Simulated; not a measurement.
# GeSO (triplet): correlated methods under varied settings

What do other methods, bases and active spaces give for GeSO (triplet) at this geometry, and how long do they take?

Program: an electronic-structure code, Gaussian basis. Level of theory: the settings change from run to run. These are calculated values, not measurements.

### 1 What is computed

The geometry is a PBE0/def2-TZVP stationary point (not a proven minimum) of the parent state, kept for this charge and spin. No spin-orbit coupling is included. The filled d shell of Ge may be among the frozen orbitals whatever the setting's name suggests; the logs give the count.

3 atoms, charge 0, spin multiplicity 3.

Atoms are counted from 1 here; the program's logs count them from 0.

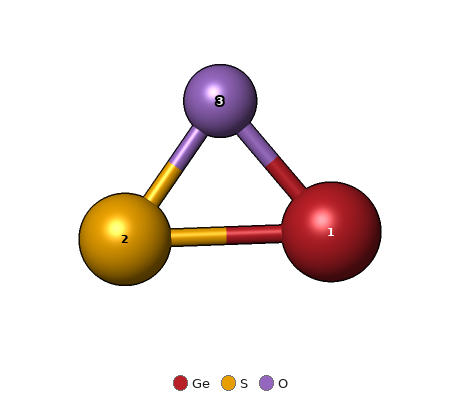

The structure; germanium red, sulfur amber, oxygen purple; atoms are numbered from 1 in the order of the file.

### 2 BCCD/6-31G

in.yaml

```yaml
crystal:
  periodic: [false, false, false]
  atoms:
    - {symbol: Ge, position_ang: [0.000000, 0.114171, 0.740003]}
    - {symbol: S, position_ang: [0.000000, 0.333240, -1.419196]}
    - {symbol: O, position_ang: [0.000000, -1.186217, -0.515475]}
basis:
  gaussian: {orbitals: 6-31G}
magnetization: {spin_polarized: true, initial_magnetization: 2}
hamiltonian: {xc: {name: r2SCAN}}
correlation: {method: bccd, electrons: outside_noble_gas}
scf: {lower_state_search: light}
```

Started as:

```
dft run in.yaml --threads 1 --pin off --events-out ev --progress --plain --max-ram 2393MiB
```

Log, cut to the lines that bear on the results:

```text
Functional definition: r2SCAN
  name "r2SCAN"
  cite "Furness, Kaplan, Ning, Perdew & Sun, J. Phys. Chem. Lett. 11, 8208 (2020) doi:10.1021/acs.jpclett.0c02405"
  cite "Furness, Kaplan, Ning, Perdew & Sun, J. Phys. Chem. Lett. 11, 9248 (2020) doi:10.1021/acs.jpclett.0c03077"
  parent r2scan
[...]
471 factors; integrals over basis functions are off by at most 4.4e-4 eV
[...]
mean field -69383.90261177 eV, -2549.8113908841 hartree, gradient 4.9e-6 eV, S^2 2.003996; 11 other end points of the search recorded, 0 dependent functions left out
20 core orbitals not correlated: weight in the atoms' cores, before any rotation towards them, 0.947 or more for the frozen orbitals, at most 0.052 for the correlated occupied ones
reference -69312.98592200 eV, -2547.2052506041 hartree; 9, 7 occupied and 22, 24 virtual orbitals, 471 factors
second order -6.92755676 eV of doubles, -0.39141754 eV of singles
cycle   1  -6.39810180 eV  change    7.3e-1 eV  update   1.1e-1
[...]
cycle  12  -6.81108436 eV  change    1.7e-5 eV  update   1.3e-5
WARN: these amplitudes may be one of several solutions (largest doubles amplitude 0.08, level shift 0.64 eV)
Total energy: -69319.79700636 eV, -2547.4555533376 hartree
```

Run time: 18 s. Hardware: 1 thread of Intel Xeon 6975P-C, shared host.

From the report: ⟨S²⟩ of the determinant 2.004 (pure triplet: 2.00); correlation -6.8111 eV; largest double amplitude 0.08. The report flags that the cluster equations may have other roots.

### 3 CISD/cc-pVDZ

in.yaml

```yaml
crystal:
  periodic: [false, false, false]
  atoms:
    - {symbol: Ge, position_ang: [0.000000, 0.114171, 0.740003]}
    - {symbol: S, position_ang: [0.000000, 0.333240, -1.419196]}
    - {symbol: O, position_ang: [0.000000, -1.186217, -0.515475]}
basis:
  gaussian: {orbitals: cc-pVDZ}
magnetization: {spin_polarized: false, initial_magnetization: 2}
hamiltonian: {pseudopotentials: {relativity: scalar}}
correlation: {active_space: {ras: {orbitals: [12, 2, 30], electrons: 26, max_holes: 2, max_particles: 2}, fixed_orbitals: true}}
output: {forces: true}
```

The command is unchanged.

Log, cut to the lines that bear on the results:

```text
Functional definition: HF
  name "HF"
  cite "Fock, Z. Phys. 61, 126 (1930) doi:10.1007/BF01340294"
  parent pbe
[...]
649 factors; integrals over basis functions are off by at most 8.0e-4 eV
[...]
mean field -69817.58560364 eV, -2565.7489468745 hartree, gradient 1.3e-6 eV, S^2 2.000000; 13 other end points of the search recorded, 0 dependent functions left out
reference -69817.58560364 eV, -2565.7489468745 hartree; 29, 27 occupied and 30, 32 virtual orbitals, 649 factors
state -69827.68884189 eV, -2566.1202340319 hartree
[...]
Total energy: -69827.68884189 eV, -2566.1202340319 hartree
Relativity: scalar
Atom 0 at     0.000000     0.114171     0.740003 Å, force     0.000000     1.582873     5.739176 eV/Å
Atom 1 at     0.000000     0.333240    -1.419196 Å, force     0.000000    -2.801793    -1.937440 eV/Å
Atom 2 at     0.000000    -1.186217    -0.515475 Å, force    -0.000000     1.218921    -3.801736 eV/Å
Dipole moment:    -0.000000     0.311593    -0.295370 e Å
```

It took 42 s on 1 thread of Intel Xeon 6975P-C, shared host; peak memory 0.32 GiB.

From the report: 556,864 determinants.

### 4 BCCD on ROHF/cc-pVDZ

in.yaml

```yaml
crystal:
  periodic: [false, false, false]
  atoms:
    - {symbol: Ge, position_ang: [0.000000, 0.114171, 0.740003]}
    - {symbol: S, position_ang: [0.000000, 0.333240, -1.419196]}
    - {symbol: O, position_ang: [0.000000, -1.186217, -0.515475]}
basis:
  gaussian: {orbitals: cc-pVDZ}
magnetization: {spin_polarized: false, initial_magnetization: 2}
correlation: {method: bccd, electrons: outside_noble_gas}
accuracy: high
scf: {lower_state_search: off}
output: {forces: true}
```

Launched as before.

Log, cut to the lines that bear on the results:

```text
Functional definition: HF
  name "HF"
  cite "Fock, Z. Phys. 61, 126 (1930) doi:10.1007/BF01340294"
  parent pbe
[...]
1236 factors; integrals over basis functions are off by at most 4.4e-9 eV
[...]
mean field -69324.31101832 eV, -2547.6214402174 hartree, gradient 2.8e-8 eV, S^2 2.000000; 0 other end points of the search recorded, 0 dependent functions left out
20 core orbitals not correlated: weight in the atoms' cores, before any rotation towards them, 0.985 or more for the frozen orbitals, at most 0.016 for the correlated occupied ones
reference -69324.31101832 eV, -2547.6214402174 hartree; 9, 7 occupied and 30, 32 virtual orbitals, 1236 factors
second order -10.31500432 eV of doubles, -0.15391914 eV of singles
cycle   1  -10.39227140 eV  change    8.0e-2 eV  update   1.4e-1
[...]
cycle  30  -10.96566558 eV  change    1.1e-9 eV  update   1.5e-9
[...]
Total energy: -69335.27668389 eV, -2548.0244209945 hartree
Atom 0 at     0.000000     0.114171     0.740003 Å, force     0.000000     1.948383     6.155261 eV/Å
Atom 1 at     0.000000     0.333240    -1.419196 Å, force    -0.000000    -2.194258    -2.352866 eV/Å
Atom 2 at     0.000000    -1.186217    -0.515475 Å, force    -0.000000     0.245875    -3.802395 eV/Å
Dipole moment:    -0.000000     0.263904    -0.292621 e Å
Checks for a lower state left out: starts, cluster_reference, orbital_swaps, neighbouring_geometries, increment
```

It took 14 s on 1 thread of Intel Xeon 6975P-C, shared host; peak memory 0.39 GiB.

From the report: correlation -10.9657 eV; largest double amplitude 0.08.

### 5 The runs in one table

Where basis and cores are those of an earlier RCCSDT(Q)/cc-pVDZ run (-69335.8487 eV), and the state is the same kind, the miss against it is given. † marks a result that the program doubts.

| level | correlated | functions | energy (eV) | from RCCSDT(Q) (meV) | time |
| --- | --- | --- | --- | --- | --- |
| BCCD/6-31G (on r2SCAN orbitals) † | outside noble gas | 51 | -69319.7970 |  | 18 s |
| CISD/cc-pVDZ (relativity set) | valence | 59 | -69827.6888 |  | 42 s |
| BCCD on ROHF/cc-pVDZ | outside noble gas | 59 | -69335.2767 | 572.0 | 14 s |

### 6 Summary of results

```
quantity                                value
    runs                                    3
quickest           BCCD on ROHF/cc-pVDZ, 14 s
 slowest  CISD/cc-pVDZ (relativity set), 42 s
```

**Reading.** Total energies in different bases, with other cores or another treatment of relativity can't be set against each other. CISD/cc-pVDZ (relativity set) took 3 times as long as BCCD on ROHF/cc-pVDZ; the jobs differ in more than the method.
